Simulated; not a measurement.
## BSiH$_{4}$OF: single-point calculation

BSiH$_{4}$OF, computed with RKS B3LYP-D4/def2-TZVPP.

The geometry is a minimum found at another level. The geometry comes from this level: PBE0-D4/def2-TZVP.

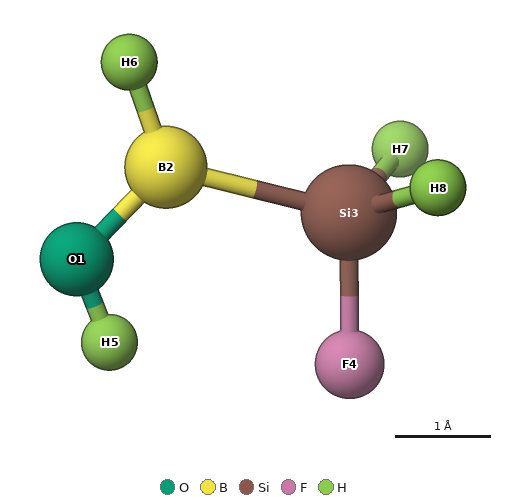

**Figure 1.** The structure (ball-and-stick view, seen at a tilt; atoms are numbered from 1 in the order of the input).

### Input
```yaml
crystal:
  periodic: [false, false, false]
  atoms:
    - {symbol: O, position_ang: [-1.570725, 1.080344, 0.147164]}
    - {symbol: B, position_ang: [-0.291558, 0.897524, 0.533021]}
    - {symbol: Si, position_ang: [0.748874, -0.683706, -0.192560]}
    - {symbol: F, position_ang: [-0.273414, -1.470006, -1.172306]}
    - {symbol: H, position_ang: [-1.892625, 0.412269, -0.467817]}
    - {symbol: H, position_ang: [0.150142, 1.707412, 1.299546]}
    - {symbol: H, position_ang: [1.937424, -0.300250, -1.001750]}
    - {symbol: H, position_ang: [1.191862, -1.643597, 0.854702]}
basis:
  gaussian: {orbitals: def2-TZVPP}
hamiltonian: {xc: {name: B3LYP}, dispersion: d4}
```

Run on 2 threads of Arm Neoverse V1, 23 GiB of memory available, shared host.

Launched with:
```bash
dft run in.yaml --threads 2 --pin off --events-out ev --progress --plain --max-ram 4352MiB
```

### Log
```
Functional definition: B3LYP
  name "B3LYP"
  cite "Stephens, Devlin, Chabalowski & Frisch, J. Phys. Chem. 98, 11623 (1994) doi:10.1021/j100096a001"
  cite "Becke, Phys. Rev. A 38, 3098 (1988) doi:10.1103/PhysRevA.38.3098"
  cite "Lee, Yang & Parr, Phys. Rev. B 37, 785 (1988) doi:10.1103/PhysRevB.37.785"
  cite "Vosko, Wilk & Nusair, Can. J. Phys. 58, 1200 (1980) doi:10.1139/p80-159"
  parameter a0 = 0.2
  parameter ax = 0.72
  parameter ac = 0.81
  exchange = (1 - a0 - ax)*slater_x + ax*b88_x + a0*exact_x
  correlation = (1 - ac)*vwn_rpa_c + ac*lyp_c
1003 factors; their error is unknown
mean field evaluation 1: about -13383.3554 eV, gradient 5.9e1 eV
mean field evaluation 2: about -13370.1664 eV, gradient 1.1e2 eV
mean field evaluation 4: about -13388.8507 eV, gradient 4.5e0 eV
mean field evaluation 8: about -13388.9032 eV, gradient 2.9e-1 eV
mean field -13388.90330055 eV, -492.0331209707 hartree, gradient 5.2e-5 eV, S^2 0.000000; 0 other end points of the search recorded, 0 dependent functions left out
reference -13388.90354549 eV, -492.0331299720 hartree; 20, 20 occupied and 171, 171 virtual orbitals, 1003 factors
Total energy: -13389.10532134 eV, -492.0405450976 hartree
```

### Key numbers

```json
{"quantity": "outcome", "value": "converged"}
{"quantity": "total energy", "value": "−13389.1053 eV"}
{"quantity": "mean-field energy", "value": "−13388.9035 eV"}
{"quantity": "dispersion energy", "value": "−0.2018 eV"}
{"quantity": "SCF solution under orbital rotations", "value": "stable"}
{"quantity": "wall time", "value": "2.7 s (CPU time 5 s)"}
{"quantity": "peak memory", "value": "0.38 GiB"}
```
